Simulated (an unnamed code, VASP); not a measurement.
## CoSi in two plane-wave programs

One calculation is typed for both programs; each brings its own data sets and cutoff. How far apart do they land?

Main program and level: unnamed code; plane waves, with VASP 6.6.1 beside it; single point at PBE.

The database entry behind the starting cell differs from later determinations by our own check (0.1 to 0.3 % short, probably kX units), so it need not match the best structure at ambient conditions.

## (1) Starting point

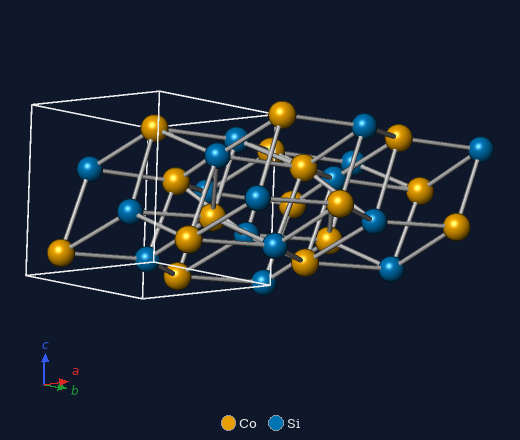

The cell as given, from a free direction (cobalt orange, silicon blue). 2×2×1 cells are drawn.

## (2) VASP: single point, PBE

With cell and atoms fixed, the geometry can't cause a difference; cores, projectors, grids and the points listed under the comparison can.

Lines of VASP's logs that name or quote its potential files are left out.

The input, INCAR:

```
SYSTEM = CoSi
PREC = Accurate
ENCUT = 400
EDIFF = 1E-06
NELM = 100
ISMEAR = -1
SIGMA = 0.05
LREAL = .FALSE.
ALGO = Normal
GGA = PE
NBANDS = 38
ISPIN = 2
MAGMOM = 2 2 2 2 0 0 0 0
LMAXMIX = 4
LORBIT = 11
LWAVE = .FALSE.
LCHARG = .TRUE.
ISIF = 2
LELF = .TRUE.
LVHAR = .TRUE.
```

The input, POSCAR:

```
CoSi
1.0
    4.4380000000      0.0000000000      0.0000000000
    0.0000000000      4.4380000000      0.0000000000
    0.0000000000      0.0000000000      4.4380000000
Co Si
4 4
Direct
    0.8600000000      0.6400000000      0.3600000000
    0.6400000000      0.3600000000      0.8600000000
    0.3600000000      0.8600000000      0.6400000000
    0.1400000000      0.1400000000      0.1400000000
    0.1570000000      0.3430000000      0.6570000000
    0.3430000000      0.6570000000      0.1570000000
    0.6570000000      0.1570000000      0.3430000000
    0.8430000000      0.8430000000      0.8430000000
```

The input, KPOINTS:

```
Automatic mesh
0
Gamma
6 6 6
0 0 0
```

PAW data sets: Co and Si (PBE family, release 64).

Run with:

```bash
$ mpirun -np 4 vasp_std
```

Numbers of over 12 decimals in the logs are rounded to 6 here.

The program printed:

```text
[banner, memory and clock lines left out]
running    4 mpi-ranks, on    1 nodes
 distrk:  each k-point on    4 cores,    1 groups
 distr:  one band on    1 cores,    4 groups

 POSCAR found type information on POSCAR CoSi
 POSCAR found :  2 types and       8 ions
 LDA part: xc-table for (Slater+PW92), standard interpolation
|                                                                             |
|           W    W    AA    RRRRR   N    N  II  N    N   GGGG   !!!           |
|           W    W   A  A   R    R  NN   N  II  NN   N  G    G  !!!           |
|           W    W  A    A  R    R  N N  N  II  N N  N  G       !!!           |
|           W WW W  AAAAAA  RRRRR   N  N N  II  N  N N  G  GGG   !            |
|           WW  WW  A    A  R   R   N   NN  II  N   NN  G    G                |
|           W    W  A    A  R    R  N    N  II  N    N   GGGG   !!!           |
|                                                                             |
|     The number of bands has been changed from the values supplied in        |
|     The orbitals not found in the WAVECAR file will be initialized with     |
|     random numbers, which is usually adequate. For correlated               |
|     calculations, however, you should redo the groundstate calculation.     |
|     I found NBANDS = 38. Now, NBANDS = 40.                                  |
|                                                                             |

 POSCAR, INCAR and KPOINTS ok, starting setup
 FFT: planning ... GRIDC
 FFT: planning ... GRID_SOFT
 FFT: planning ... GRID
 WAVECAR not read
 entering main loop
       N       E                     dE             d eps       ncg     rms          rms(c)
DAV:   1     0.309367526062E+03    0.30937E+03   -0.18296E+04  3840   0.123E+03
DAV:   2    -0.352092022443E+02   -0.34458E+03   -0.32265E+03  3880   0.300E+02
DAV:   3    -0.585513155413E+02   -0.23342E+02   -0.22162E+02  4512   0.940E+01
DAV:   4    -0.592690419589E+02   -0.71773E+00   -0.71456E+00  4608   0.156E+01
DAV:   5    -0.592962993912E+02   -0.27257E-01   -0.27251E-01  4960   0.283E+00    0.300E+01
DAV:   6    -0.673095409467E+02   -0.80132E+01   -0.79632E+01  4608   0.123E+02    0.300E+01
DAV:   7    -0.545679123052E+02    0.12742E+02   -0.40235E+01  4424   0.912E+01    0.746E+00
DAV:   8    -0.548095679890E+02   -0.24166E+00   -0.32023E+00  4456   0.873E+00    0.307E+00
DAV:   9    -0.547337124470E+02    0.75856E-01   -0.20298E-01  4992   0.529E+00    0.141E+00
DAV:  10    -0.547335385994E+02    0.17385E-03   -0.15873E-02  5136   0.894E-01    0.595E-01
DAV:  11    -0.547302507034E+02    0.32879E-02   -0.23911E-03  5064   0.407E-01    0.256E-01
DAV:  12    -0.547304105109E+02   -0.15981E-03   -0.68555E-04  4712   0.252E-01    0.126E-01
DAV:  13    -0.547304139063E+02   -0.33954E-05   -0.62948E-05  5952   0.636E-02    0.552E-02
DAV:  14    -0.547304158320E+02   -0.19257E-05   -0.17872E-05  4528   0.390E-02    0.220E-02
DAV:  15    -0.547304146996E+02    0.11324E-05   -0.12511E-06  2336   0.905E-03    0.804E-03
DAV:  16    -0.547304142223E+02    0.47737E-06   -0.73190E-07  2088   0.578E-03
   1 F= -.54730414E+02 E0= -.54723076E+02  d E =-.146769E-01  mag=    -0.0000
```

Parts of OUTCAR (step 2):

```text
ion  position               nearest neighbor table
   1  0.860  0.640  0.360-   5 2.28   6 2.33   7 2.33   8 2.33   7 2.47   8 2.47   6 2.47   2 2.72
                             2 2.72   4 2.72   4 2.72   3 2.72   3 2.72
   2  0.640  0.360  0.860-   6 2.28   5 2.33   7 2.33   8 2.33   5 2.47   7 2.47   8 2.47   1 2.72
                             1 2.72   3 2.72   3 2.72   4 2.72   4 2.72
   3  0.360  0.860  0.640-   7 2.28   6 2.33   5 2.33   8 2.33   6 2.47   5 2.47   8 2.47   4 2.72
                             2 2.72   2 2.72   4 2.72   1 2.72   1 2.72
   4  0.140  0.140  0.140-   8 2.28   6 2.33   7 2.33   5 2.33   6 2.47   5 2.47   7 2.47   1 2.72
                             3 2.72   3 2.72   1 2.72   2 2.72   2 2.72
   5  0.157  0.343  0.657-   1 2.28   2 2.33   3 2.33   4 2.33   3 2.47   4 2.47   2 2.47   8 2.75
                             6 2.75   6 2.75   8 2.75   7 2.75   7 2.75
   6  0.343  0.657  0.157-   2 2.28   1 2.33   3 2.33   4 2.33   1 2.47   3 2.47   4 2.47   8 2.75
                             5 2.75   5 2.75   7 2.75   7 2.75   8 2.75
   7  0.657  0.157  0.343-   3 2.28   2 2.33   1 2.33   4 2.33   2 2.47   1 2.47   4 2.47   8 2.75
                             8 2.75   5 2.75   6 2.75   6 2.75   5 2.75
   8  0.843  0.843  0.843-   4 2.28   2 2.33   3 2.33   1 2.33   2 2.47   1 2.47   3 2.47   5 2.75
                             6 2.75   7 2.75   7 2.75   5 2.75   6 2.75

  LATTYP: Found a simple cubic cell.
 ALAT       =     4.4380000000

 Subroutine GETGRP returns: Found 12 space group operations
 (whereof  3 operations were pure point group operations)

The static configuration has the point symmetry C_3 .
 The point group associated with its full space group is T   .

 Found     24 irreducible k-points:

   k-points           NKPTS =     24   k-points in BZ     NKDIM =     24   number of bands    NBANDS=     40

   dimension x,y,z NGX =    30 NGY =   30 NGZ =   30
   dimension x,y,z NGXF=    60 NGYF=   60 NGZF=   60

   ENCUT  =  400.0 eV  29.40 Ry    5.42 a.u.   7.24  7.24  7.24*2*pi/ulx,y,z

   NELECT =      52.0000    total number of electrons

 k-points in reciprocal lattice and weights: Automatic mesh
   0.00000000  0.00000000  0.00000000       0.005
   0.16666667  0.00000000  0.00000000       0.028
   0.33333333  0.00000000  0.00000000       0.028
   0.50000000  0.00000000  0.00000000       0.014
   0.16666667  0.16666667  0.00000000       0.056
   0.33333333  0.16666667  0.00000000       0.056
  -0.16666667  0.33333333  0.00000000       0.056
   0.50000000  0.16666667  0.00000000       0.028
  -0.16666667  0.50000000  0.00000000       0.028
[...]
0.50000000  0.50000000  0.33333333       0.028
   0.50000000  0.50000000  0.50000000       0.005

 average (electrostatic) potential at core
       1 -76.3969       2 -76.3969       3 -76.3969       4 -76.3969       5 -77.7179
       6 -77.7179       7 -77.7179       8 -77.7179

 E-fermi :  12.0895

 spin component 1
 k-point     1 :       0.0000    0.0000    0.0000
  band No.  band energies     occupation
    ...
     23      11.2867      1.00000
     24      11.2867      1.00000
     25      12.0411      0.72462
     26      12.0411      0.72462
     27      12.0411      0.72462
     28      14.5139      0.00000
     29      14.5139      0.00000
     30      14.5139      0.00000
     31      14.9751      0.00000
     32      14.9751      0.00000
    ...

 k-point     2 :       0.1667    0.0000    0.0000
  band No.  band energies     occupation
    ...
     22      11.2369      1.00000
     23      11.2878      1.00000
     24      11.3668      1.00000
     25      11.8054      0.99661
     26      11.9647      0.92388
     27      12.4801      0.00040
     28      13.8798      0.00000
     29      14.0092      0.00000
     30      14.2968      0.00000
     31      14.4624      0.00000
    ...

 k-point     3 :       0.3333    0.0000    0.0000
  band No.  band energies     occupation
    ...
     22      11.1235      1.00000
     23      11.3144      1.00000
     24      11.3949      1.00000
     25      11.6619      0.99981
     26      11.7626      0.99855
     27      12.9150      0.00000
     28      13.4232      0.00000
     29      13.5510      0.00000
     30      13.7363      0.00000
     31      14.9183      0.00000
    ...

 k-point     4 :       0.5000    0.0000    0.0000
  band No.  band energies     occupation
    ...
     22      11.0180      1.00000
     23      11.3862      1.00000
     24      11.3862      1.00000
     25      11.5835      0.99996
     26      11.5835      0.99996
     27      13.0416      0.00000
     28      13.0416      0.00000
     29      13.5076      0.00000
     30      13.5076      0.00000
     31      16.3484      0.00000
    ...

 k-point     5 :       0.1667    0.1667    0.0000
  band No.  band energies     occupation
    ...
     22      11.1250      1.00000
     23      11.2514      1.00000
     24      11.3873      1.00000
     25      11.7110      0.99948
     26      11.9927      0.87378
     27      12.5675      0.00007
     28      13.7427      0.00000
     29      13.8394      0.00000
     30      14.2887      0.00000
     31      14.5374      0.00000
    ...

 k-point     6 :       0.3333    0.1667    0.0000
  band No.  band energies     occupation
    ...
     22      10.9851      1.00000
     23      11.2275      1.00000
     24      11.3816      1.00000
     25      11.5590      0.99998
     26      11.8086      0.99638
     27      12.9199      0.00000
     28      13.5689      0.00000
     29      13.7119      0.00000
     30      14.2027      0.00000
     31      14.6701      0.00000
    ...

  Total       -0.3403742     -0.3403742     -0.3403742      0.0000000      0.0000000      0.0000000
  in kB       -6.2388606     -6.2388606     -6.2388606      0.0000000      0.0000000      0.0000000
  external PRESSURE =      -6.2388606 kB  Pullay stress =       0.0000000 kB

  energy-cutoff  :      400.00
  volume of cell :       87.41
      direct lattice vectors                 reciprocal lattice vectors
     4.438000000  0.000000000  0.000000000     0.225326724  0.000000000  0.000000000
     0.000000000  4.438000000  0.000000000     0.000000000  0.225326724  0.000000000
     0.000000000  0.000000000  4.438000000     0.000000000  0.000000000  0.225326724

 POSITION                                       TOTAL-FORCE (eV/Angst)
 -----------------------------------------------------------------------------------
      3.81668      2.84032      1.59768        -0.156245      0.156245     -0.156245
      2.84032      1.59768      3.81668         0.156245     -0.156245     -0.156245
      1.59768      3.81668      2.84032        -0.156245     -0.156245      0.156245
      0.62132      0.62132      0.62132         0.156245      0.156245      0.156245
      0.69677      1.52223      2.91577         0.020602     -0.020602      0.020602
      1.52223      2.91577      0.69677        -0.020602      0.020602      0.020602
      2.91577      0.69677      1.52223         0.020602      0.020602     -0.020602
      3.74123      3.74123      3.74123        -0.020602     -0.020602     -0.020602
 -----------------------------------------------------------------------------------
    total drift:                                0.000000     -0.000000      0.000000

  FREE ENERGIE OF THE ION-ELECTRON SYSTEM (eV)
  ---------------------------------------------------
  free  energy   TOTEN  =       -54.7304142223 eV

  energy  without entropy=      -54.7157373139  energy(sigma->0) =      -54.72307577

 total charge
# of ion       s       p       d       tot
------------------------------------------
    1        0.434   0.616   7.561   8.611
    2        0.434   0.616   7.561   8.611
    3        0.434   0.616   7.561   8.611
    4        0.434   0.616   7.561   8.611
    5        0.728   0.881   0.000   1.609
    6        0.728   0.881   0.000   1.609
    7        0.728   0.881   0.000   1.609
    8        0.728   0.881   0.000   1.609
--------------------------------------------------
tot          4.648   5.988  30.245  40.880

 magnetization (x)
# of ion       s       p       d       tot
------------------------------------------
    1        0.000   0.000  -0.000  -0.000
    2        0.000   0.000  -0.000  -0.000
    3        0.000   0.000  -0.000  -0.000
    4        0.000   0.000  -0.000  -0.000
    5       -0.000   0.000   0.000   0.000
    6       -0.000   0.000   0.000   0.000
    7       -0.000   0.000   0.000   0.000
    8       -0.000   0.000   0.000   0.000
--------------------------------------------------
tot          0.000   0.000  -0.000  -0.000

[... 6 further parts left out ...]
```

The run ends at a pressure of -0.62 GPa, with forces up to 0.27 eV/Å.

(Continued in part 2 of 2.)

[Lines on the potential files, build, host, timing and source positions are cut from VASP's logs without a mark.]

[Logs are printed without paths, hosts, clocks, repeated set-up lines and the standing remarks that a program may print on its own settings, such as how far it seeks lower states.]

[Hosts, paths, dates, database ids (printed as entryN), source tags and the programs' standing remarks are cut or masked in the printed files.]
